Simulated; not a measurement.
**Molecular dynamics of GeBr$_{2}$F$_{2}$**

- system: GeBr$_{2}$F$_{2}$
- method: RKS revPBE-d3bj/6-31G*

The geometry comes from this level: PBE0-D4/def2-TZVP. Figures and captions count atoms from 1; the log counts them from 0 in places.

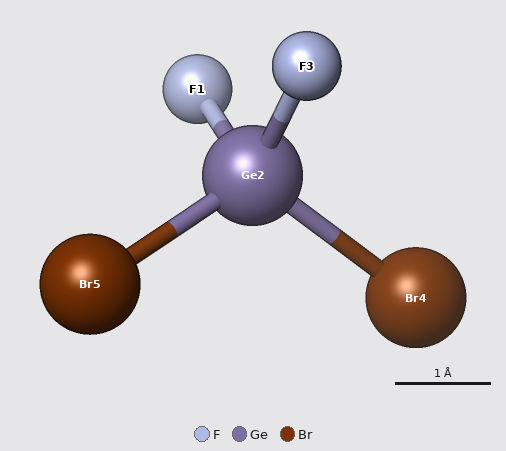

The input geometry (ball-and-stick view, seen at a tilt; atoms are numbered from 1 in the order of the input). Sticks mark near contacts. Bond lengths as drawn: Br–Ge 2.25 Å and F–Ge 1.71 Å.

### Key numbers

- outcome: finished
- mean temperature over the second half: 1140 K
- trajectory: 30 steps, 15 fs
- ensemble: nvt_nose_hoover
- temperature in the input: 1500 K
- time step: 0.5 fs
- potential energy (last step): −202006.7864 eV
- mean-field energy (last step): −202006.4681 eV
- dispersion energy (last step): −0.3183 eV
- SCF solution under orbital rotations (last step): stable
- largest force (length of the vector) (last step): 1.953 eV/Å
- dipole moment (last step): 0.87 D
- hardware: 4 threads of Arm Neoverse V1, 23 GiB of memory available, shared host
- wall time: 52 s (CPU time 3.3 min)
- peak memory: 0.21 GiB

### Remarks

So short a trajectory is not equilibrated.

### Input file
```yaml
crystal:
  periodic: [false, false, false]
  atoms:
    - {symbol: F, position_ang: [1.196135, -1.222049, 0.456127]}
    - {symbol: Ge, position_ang: [0.022958, -0.044434, 0.058293]}
    - {symbol: F, position_ang: [-0.787662, 0.300672, 1.522939]}
    - {symbol: Br, position_ang: [-1.442167, -0.925447, -1.408608]}
    - {symbol: Br, position_ang: [1.060637, 1.817657, -0.670051]}
basis:
  gaussian: {orbitals: "6-31G*"}
hamiltonian: {xc: {name: revPBE}, dispersion: d3bj}
md: {timestep: 0.5 fs, n_steps: 30, ensemble: nvt_nose_hoover, temperature: 1500, initial_velocities: maxwell_boltzmann, seed: 936}
```

Run as:
```bash
dft run in.yaml --threads 4 --pin off --events-out ev --progress --plain --max-ram 10444MiB
```

### What the program printed
```
Functional definition: revPBE
  name "revPBE"
  cite "Zhang & Yang, Phys. Rev. Lett. 80, 890 (1998) doi:10.1103/PhysRevLett.80.890"
  cite "Perdew, Burke & Ernzerhof, Phys. Rev. Lett. 77, 3865 (1996) doi:10.1103/PhysRevLett.77.3865"
  parameter kappa = 1.245
  parameter beta = 0.06672455060314922
  exchange = pbe_x(kappa = kappa, mu = beta*pi^2/3)
  correlation = pbe_c(beta = beta)
1319 factors; their error is unknown
mean field evaluation 1: about -202003.4660 eV, gradient 4.7e1 eV
mean field evaluation 2: about -201986.1836 eV, gradient 1.2e2 eV
mean field evaluation 4: about -202006.6066 eV, gradient 5.7e0 eV
mean field evaluation 8: about -202006.6242 eV, gradient 1.6e-1 eV
mean field evaluation 16: about -202006.6242 eV, gradient 1.3e-5 eV
mean field -202006.62419788 eV, -7423.6065142645 hartree, gradient 1.3e-5 eV, S^2 0.000000; 0 other end points of the search recorded, 0 dependent functions left out
the calculation of the forces begins
reference -202006.62424624 eV, -7423.6065160416 hartree; 60, 60 occupied and 75, 75 virtual orbitals, 1319 factors
md step     0: t =     0.00 fs  T =  1500.0 K  F+E_penalty+E_count = -202006.94054880 eV  E_kin = 0.581670 eV  conserved = -202006.35887881 eV  (26 SCF iters)
these checks for a lower state are left out or cut short: starts, cluster_reference, orbital_swaps, neighbouring_geometries, increment
1319 factors; their error is unknown
mean field -202006.61677059 eV, -7423.6062413165 hartree, gradient 1.3e-5 eV, S^2 0.000000; 0 other end points of the search recorded, 0 dependent functions left out
the calculation of the forces begins
reference -202006.61681896 eV, -7423.6062430940 hartree; 60, 60 occupied and 75, 75 virtual orbitals, 1319 factors
md step     1: t =     0.50 fs  T =  1481.7 K  F+E_penalty+E_count = -202006.93343832 eV  E_kin = 0.574566 eV  conserved = -202006.35887257 eV  (29 SCF iters)
[... from here on the SCF iterations and repeated set-up lines of each step are left out, up to the last step ...]
md step     2: t =     1.00 fs  T =  1461.6 K  F+E_penalty+E_count = -202006.92564681 eV  E_kin = 0.566782 eV  conserved = -202006.35886564 eV  (29 SCF iters)
md step     3: t =     1.50 fs  T =  1440.1 K  F+E_penalty+E_count = -202006.91728747 eV  E_kin = 0.558431 eV  conserved = -202006.35885804 eV  (29 SCF iters)
md step     4: t =     2.00 fs  T =  1417.4 K  F+E_penalty+E_count = -202006.90848373 eV  E_kin = 0.549638 eV  conserved = -202006.35884993 eV  (30 SCF iters)
md step     5: t =     2.50 fs  T =  1393.9 K  F+E_penalty+E_count = -202006.89936689 eV  E_kin = 0.540533 eV  conserved = -202006.35884149 eV  (30 SCF iters)
md step     6: t =     3.00 fs  T =  1370.0 K  F+E_penalty+E_count = -202006.89007356 eV  E_kin = 0.531253 eV  conserved = -202006.35883320 eV  (30 SCF iters)
md step     7: t =     3.50 fs  T =  1346.0 K  F+E_penalty+E_count = -202006.88074143 eV  E_kin = 0.521937 eV  conserved = -202006.35882456 eV  (29 SCF iters)
md step     8: t =     4.00 fs  T =  1322.2 K  F+E_penalty+E_count = -202006.87150802 eV  E_kin = 0.512723 eV  conserved = -202006.35881630 eV  (29 SCF iters)
md step     9: t =     4.50 fs  T =  1299.0 K  F+E_penalty+E_count = -202006.86250544 eV  E_kin = 0.503741 eV  conserved = -202006.35880858 eV  (29 SCF iters)
md step    10: t =     5.00 fs  T =  1276.8 K  F+E_penalty+E_count = -202006.85385729 eV  E_kin = 0.495116 eV  conserved = -202006.35880156 eV  (29 SCF iters)
md step    11: t =     5.50 fs  T =  1255.8 K  F+E_penalty+E_count = -202006.84567534 eV  E_kin = 0.486959 eV  conserved = -202006.35879553 eV  (29 SCF iters)
md step    12: t =     6.00 fs  T =  1236.2 K  F+E_penalty+E_count = -202006.83805587 eV  E_kin = 0.479368 eV  conserved = -202006.35879062 eV  (29 SCF iters)
md step    13: t =     6.50 fs  T =  1218.3 K  F+E_penalty+E_count = -202006.83107700 eV  E_kin = 0.472420 eV  conserved = -202006.35878708 eV  (29 SCF iters)
md step    14: t =     7.00 fs  T =  1202.2 K  F+E_penalty+E_count = -202006.82479593 eV  E_kin = 0.466172 eV  conserved = -202006.35878491 eV  (29 SCF iters)
md step    15: t =     7.50 fs  T =  1187.9 K  F+E_penalty+E_count = -202006.81924750 eV  E_kin = 0.460659 eV  conserved = -202006.35878423 eV  (29 SCF iters)
md step    16: t =     8.00 fs  T =  1175.6 K  F+E_penalty+E_count = -202006.81444287 eV  E_kin = 0.455894 eV  conserved = -202006.35878509 eV  (30 SCF iters)
md step    17: t =     8.50 fs  T =  1165.3 K  F+E_penalty+E_count = -202006.81036930 eV  E_kin = 0.451862 eV  conserved = -202006.35878741 eV  (27 SCF iters)
md step    18: t =     9.00 fs  T =  1156.7 K  F+E_penalty+E_count = -202006.80699071 eV  E_kin = 0.448528 eV  conserved = -202006.35879109 eV  (30 SCF iters)
md step    19: t =     9.50 fs  T =  1149.7 K  F+E_penalty+E_count = -202006.80424917 eV  E_kin = 0.445836 eV  conserved = -202006.35879601 eV  (30 SCF iters)
md step    20: t =    10.00 fs  T =  1144.2 K  F+E_penalty+E_count = -202006.80206689 eV  E_kin = 0.443706 eV  conserved = -202006.35880198 eV  (30 SCF iters)
md step    21: t =    10.50 fs  T =  1139.9 K  F+E_penalty+E_count = -202006.80034912 eV  E_kin = 0.442045 eV  conserved = -202006.35880882 eV  (30 SCF iters)
md step    22: t =    11.00 fs  T =  1136.6 K  F+E_penalty+E_count = -202006.79898732 eV  E_kin = 0.440745 eV  conserved = -202006.35881625 eV  (30 SCF iters)
md step    23: t =    11.50 fs  T =  1133.9 K  F+E_penalty+E_count = -202006.79786295 eV  E_kin = 0.439686 eV  conserved = -202006.35882404 eV  (30 SCF iters)
md step    24: t =    12.00 fs  T =  1131.4 K  F+E_penalty+E_count = -202006.79685147 eV  E_kin = 0.438746 eV  conserved = -202006.35883209 eV  (30 SCF iters)
md step    25: t =    12.50 fs  T =  1129.0 K  F+E_penalty+E_count = -202006.79582564 eV  E_kin = 0.437797 eV  conserved = -202006.35883987 eV  (29 SCF iters)
md step    26: t =    13.00 fs  T =  1126.2 K  F+E_penalty+E_count = -202006.79466019 eV  E_kin = 0.436714 eV  conserved = -202006.35884728 eV  (29 SCF iters)
md step    27: t =    13.50 fs  T =  1122.7 K  F+E_penalty+E_count = -202006.79323481 eV  E_kin = 0.435377 eV  conserved = -202006.35885412 eV  (29 SCF iters)
md step    28: t =    14.00 fs  T =  1118.3 K  F+E_penalty+E_count = -202006.79143741 eV  E_kin = 0.433673 eV  conserved = -202006.35886023 eV  (29 SCF iters)
md step    29: t =    14.50 fs  T =  1112.8 K  F+E_penalty+E_count = -202006.78916689 eV  E_kin = 0.431503 eV  conserved = -202006.35886548 eV  (29 SCF iters)
these checks for a lower state are left out or cut short: starts, cluster_reference, orbital_swaps, neighbouring_geometries, increment
1319 factors; their error is unknown
mean field -202006.46800709 eV, -7423.6007743586 hartree, gradient 1.1e-5 eV, S^2 0.000000; 0 other end points of the search recorded, 0 dependent functions left out
the calculation of the forces begins
reference -202006.46805554 eV, -7423.6007761393 hartree; 60, 60 occupied and 75, 75 virtual orbitals, 1319 factors
1319 factors; their error is unknown
mean field evaluation 256: about -202006.4680 eV, gradient 1.5e-1 eV
mean field -202006.46800709 eV, -7423.6007743586 hartree, gradient 1.1e-5 eV, S^2 0.000000; 1 other end points of the search recorded, 0 dependent functions left out
the calculation of the forces begins
reference -202006.46805554 eV, -7423.6007761393 hartree; 60, 60 occupied and 75, 75 virtual orbitals, 1319 factors
md step    30: t =    15.00 fs  T =  1105.7 K  F+E_penalty+E_count = -202006.78633528 eV  E_kin = 0.428777 eV  conserved = -202006.35886977 eV  (28 SCF iters)
```

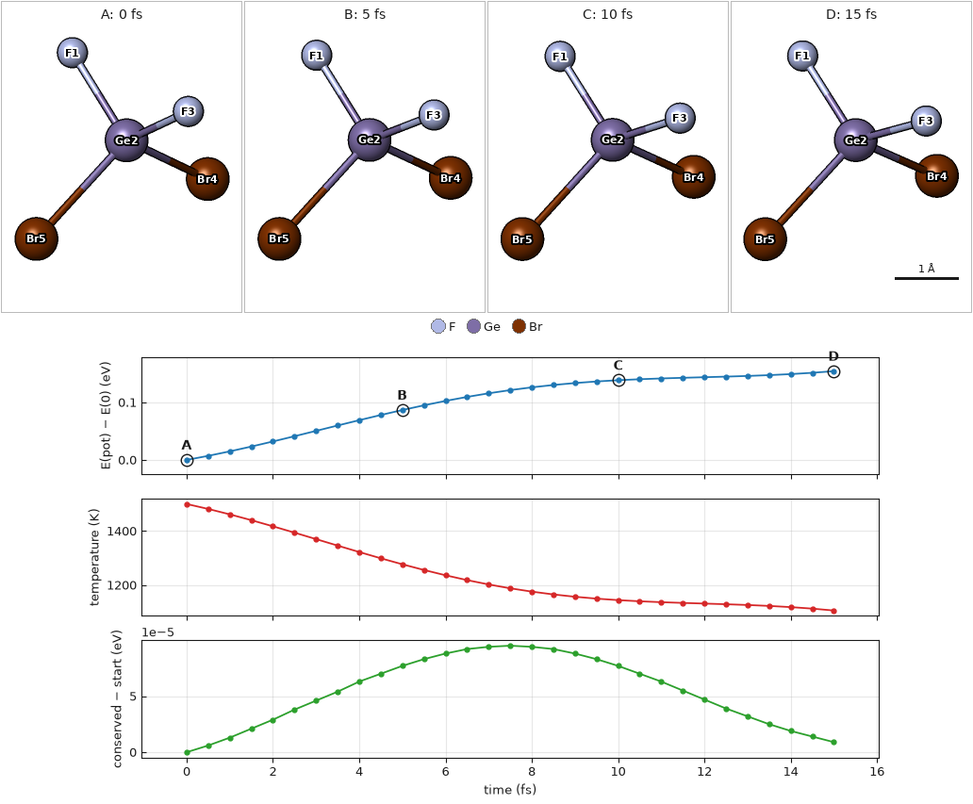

Frames of the molecular dynamics (ball-and-stick, seen at a tilt) above the curves, on which the letters mark them. The trajectory kept here has 31 frames over 15 fs. The temperature starts at 1500 K, ranges from 1106 to 1500 K and averages 1140 K over the second half. The potential energy ends 0.154 eV above its first value. The conserved quantity stays within 9.5e-05 eV. After an unweighted best fit of the last frame on the first, the root-mean-square displacement is 0.12 Å.

```
Total energy: -202006.78638374 eV, -7423.6124744848 hartree
Atom 0 at     1.170626    -1.307704     0.280430 Å, force     0.810071    -0.586479     0.644022 eV/Å
Atom 1 at     0.031943    -0.055096     0.047318 Å, force    -0.264180     1.118390     0.581892 eV/Å
Atom 2 at    -0.951818     0.372458     1.429468 Å, force     0.457988    -0.170507     0.245389 eV/Å
Atom 3 at    -1.420001    -0.935514    -1.349011 Å, force    -1.234903    -0.634569    -1.373357 eV/Å
Atom 4 at     1.075399     1.840713    -0.655673 Å, force     0.231023     0.273165    -0.097946 eV/Å
Dipole moment:     0.018802     0.074153    -0.164781 e Å
```

### Trajectory as extended XYZ (Å, eV, eV/Å), 18 of the 31 frames kept, from step=0 to step=30
```
5
Properties=species:S:1:pos:R:3:forces:R:3 step=0 time_fs=0.0 energy=-202006.94055 temperature=1500.0
F     1.1961   -1.2220    0.4561    0.7300  -0.7274   0.2286
Ge    0.0230   -0.0444    0.0583   -0.0623   0.1428  -0.3196
F    -0.7877    0.3007    1.5229   -0.5109   0.2252   0.8959
Br   -1.4422   -0.9254   -1.4086   -0.4760  -0.2559  -0.5199
Br    1.0606    1.8177   -0.6701    0.3191   0.6154  -0.2849
5
Properties=species:S:1:pos:R:3:forces:R:3 step=2 time_fs=1.0 energy=-202006.92565 temperature=1461.6
F     1.1894   -1.2229    0.4423    0.9388  -0.9257   0.3288
Ge    0.0241   -0.0462    0.0579   -0.2158   0.3931  -0.4139
F    -0.7975    0.3050    1.5136   -0.5035   0.2217   0.9475
Br   -1.4400   -0.9258   -1.4039   -0.5343  -0.2853  -0.5877
Br    1.0614    1.8188   -0.6689    0.3147   0.5963  -0.2747
5
Properties=species:S:1:pos:R:3:forces:R:3 step=4 time_fs=2.0 energy=-202006.90848 temperature=1417.4
F     1.1831   -1.2242    0.4287    1.1371  -1.1150   0.4223
Ge    0.0253   -0.0479    0.0575   -0.3686   0.6399  -0.4825
F    -0.8077    0.3094    1.5048   -0.4853   0.2138   0.9794
Br   -1.4380   -0.9261   -1.3993   -0.5930  -0.3148  -0.6555
Br    1.0622    1.8200   -0.6678    0.3099   0.5760  -0.2637
5
Properties=species:S:1:pos:R:3:forces:R:3 step=5 time_fs=2.5 energy=-202006.89937 temperature=1393.9
F     1.1802   -1.2251    0.4220    1.2301  -1.2041   0.4659
Ge    0.0259   -0.0488    0.0572   -0.4429   0.7598  -0.5066
F    -0.8128    0.3116    1.5005   -0.4721   0.2082   0.9880
Br   -1.4369   -0.9263   -1.3970   -0.6225  -0.3294  -0.6892
Br    1.0626    1.8206   -0.6672    0.3073   0.5655  -0.2580
5
Properties=species:S:1:pos:R:3:forces:R:3 step=7 time_fs=3.5 energy=-202006.88074 temperature=1346.0
F     1.1748   -1.2273    0.4087    1.3996  -1.3663   0.5454
Ge    0.0269   -0.0503    0.0567   -0.5830   0.9878  -0.5337
F    -0.8234    0.3162    1.4924   -0.4372   0.1934   0.9908
Br   -1.4350   -0.9267   -1.3925   -0.6814  -0.3586  -0.7564
Br    1.0634    1.8219   -0.6662    0.3019   0.5437  -0.2462
5
Properties=species:S:1:pos:R:3:forces:R:3 step=9 time_fs=4.5 energy=-202006.86250 temperature=1299.0
F     1.1702   -1.2302    0.3957    1.5414  -1.5014   0.6133
Ge    0.0279   -0.0518    0.0561   -0.7062   1.1935  -0.5322
F    -0.8341    0.3209    1.4848   -0.3914   0.1742   0.9755
Br   -1.4331   -0.9272   -1.3881   -0.7400  -0.3874  -0.8227
Br    1.0643    1.8232   -0.6651    0.2962   0.5211  -0.2338
5
Properties=species:S:1:pos:R:3:forces:R:3 step=11 time_fs=5.5 energy=-202006.84567 temperature=1255.8
F     1.1663   -1.2338    0.3829    1.6493  -1.6026   0.6684
Ge    0.0288   -0.0531    0.0554   -0.8062   1.3698  -0.5028
F    -0.8450    0.3257    1.4777   -0.3353   0.1507   0.9435
Br   -1.4313   -0.9277   -1.3837   -0.7981  -0.4158  -0.8879
Br    1.0652    1.8246   -0.6641    0.2903   0.4980  -0.2212
5
Properties=species:S:1:pos:R:3:forces:R:3 step=12 time_fs=6.0 energy=-202006.83806 temperature=1236.2
F     1.1647   -1.2360    0.3767    1.6889  -1.6386   0.6908
Ge    0.0293   -0.0536    0.0550   -0.8457   1.4448  -0.4782
F    -0.8505    0.3281    1.4743   -0.3037   0.1375   0.9219
Br   -1.4305   -0.9280   -1.3816   -0.8267  -0.4298  -0.9199
Br    1.0656    1.8254   -0.6636    0.2873   0.4862  -0.2147
5
Properties=species:S:1:pos:R:3:forces:R:3 step=14 time_fs=7.0 energy=-202006.82480 temperature=1202.2
F     1.1621   -1.2408    0.3645    1.7373  -1.6789   0.7255
Ge    0.0300   -0.0547    0.0543   -0.9012   1.5653  -0.4103
F    -0.8617    0.3329    1.4679   -0.2342   0.1085   0.8690
Br   -1.4288   -0.9286   -1.3775   -0.8831  -0.4574  -0.9825
Br    1.0666    1.8269   -0.6627    0.2812   0.4625  -0.2016
5
Properties=species:S:1:pos:R:3:forces:R:3 step=16 time_fs=8.0 energy=-202006.81444 temperature=1175.6
F     1.1603   -1.2466    0.3527    1.7428  -1.6745   0.7466
Ge    0.0306   -0.0555    0.0534   -0.9227   1.6436  -0.3203
F    -0.8730    0.3379    1.4620   -0.1573   0.0765   0.8051
Br   -1.4273   -0.9292   -1.3734   -0.9377  -0.4841  -1.0431
Br    1.0676    1.8284   -0.6617    0.2750   0.4385  -0.1884
5
Properties=species:S:1:pos:R:3:forces:R:3 step=18 time_fs=9.0 energy=-202006.80699 temperature=1156.7
F     1.1595   -1.2532    0.3413    1.7055  -1.6247   0.7553
Ge    0.0311   -0.0560    0.0525   -0.9093   1.6779  -0.2118
F    -0.8844    0.3428    1.4564   -0.0747   0.0424   0.7326
Br   -1.4258   -0.9299   -1.3695   -0.9903  -0.5099  -1.1010
Br    1.0686    1.8301   -0.6608    0.2688   0.4144  -0.1751
5
Properties=species:S:1:pos:R:3:forces:R:3 step=19 time_fs=9.5 energy=-202006.80425 temperature=1149.7
F     1.1594   -1.2568    0.3357    1.6713  -1.5832   0.7554
Ge    0.0313   -0.0563    0.0521   -0.8897   1.6786  -0.1520
F    -0.8901    0.3453    1.4538   -0.0317   0.0247   0.6940
Br   -1.4252   -0.9303   -1.3676   -1.0156  -0.5224  -1.1289
Br    1.0691    1.8309   -0.6604    0.2656   0.4023  -0.1684
5
Properties=species:S:1:pos:R:3:forces:R:3 step=21 time_fs=10.5 energy=-202006.80035 temperature=1139.9
F     1.1598   -1.2646    0.3248    1.5743  -1.4690   0.7481
Ge    0.0316   -0.0565    0.0512   -0.8264   1.6487  -0.0240
F    -0.9015    0.3503    1.4488    0.0567  -0.0115   0.6134
Br   -1.4239   -0.9311   -1.3639   -1.0640  -0.5465  -1.1822
Br    1.0702    1.8326   -0.6595    0.2594   0.3783  -0.1552
5
Properties=species:S:1:pos:R:3:forces:R:3 step=23 time_fs=11.5 energy=-202006.79786 temperature=1133.9
F     1.1611   -1.2731    0.3143    1.4432  -1.3174   0.7326
Ge    0.0319   -0.0565    0.0503   -0.7342   1.5802   0.1114
F    -0.9128    0.3553    1.4441    0.1470  -0.0481   0.5301
Br   -1.4228   -0.9319   -1.3603   -1.1091  -0.5692  -1.2320
Br    1.0713    1.8343   -0.6586    0.2531   0.3544  -0.1421
5
Properties=species:S:1:pos:R:3:forces:R:3 step=25 time_fs=12.5 energy=-202006.79583 temperature=1129.0
F     1.1630   -1.2824    0.3042    1.2843  -1.1344   0.7111
Ge    0.0320   -0.0564    0.0494   -0.6183   1.4782   0.2496
F    -0.9242    0.3603    1.4396    0.2377  -0.0844   0.4463
Br   -1.4218   -0.9329   -1.3569   -1.1504  -0.5903  -1.2779
Br    1.0724    1.8361   -0.6577    0.2468   0.3308  -0.1292
5
Properties=species:S:1:pos:R:3:forces:R:3 step=26 time_fs=13.0 energy=-202006.79466 temperature=1126.2
F     1.1643   -1.2872    0.2993    1.1965  -1.0333   0.6987
Ge    0.0320   -0.0562    0.0489   -0.5533   1.4166   0.3185
F    -0.9298    0.3627    1.4375    0.2827  -0.1023   0.4048
Br   -1.4214   -0.9334   -1.3552   -1.1696  -0.6002  -1.2992
Br    1.0730    1.8370   -0.6573    0.2437   0.3191  -0.1228
5
Properties=species:S:1:pos:R:3:forces:R:3 step=28 time_fs=14.0 energy=-202006.79144 temperature=1118.3
F     1.1672   -1.2972    0.2897    1.0086  -0.8166   0.6720
Ge    0.0320   -0.0557    0.0481   -0.4130   1.2762   0.4535
F    -0.9409    0.3676    1.4334    0.3717  -0.1372   0.3234
Br   -1.4206   -0.9344   -1.3520   -1.2046  -0.6184  -1.3386
Br    1.0742    1.8388   -0.6565    0.2374   0.2960  -0.1102
5
Properties=species:S:1:pos:R:3:forces:R:3 step=30 time_fs=15.0 energy=-202006.78634 temperature=1105.7
F     1.1706   -1.3077    0.2804    0.8101  -0.5865   0.6440
Ge    0.0319   -0.0551    0.0473   -0.2642   1.1184   0.5819
F    -0.9518    0.3725    1.4295    0.4580  -0.1705   0.2454
Br   -1.4200   -0.9355   -1.3490   -1.2349  -0.6346  -1.3734
Br    1.0754    1.8407   -0.6557    0.2310   0.2732  -0.0979
```
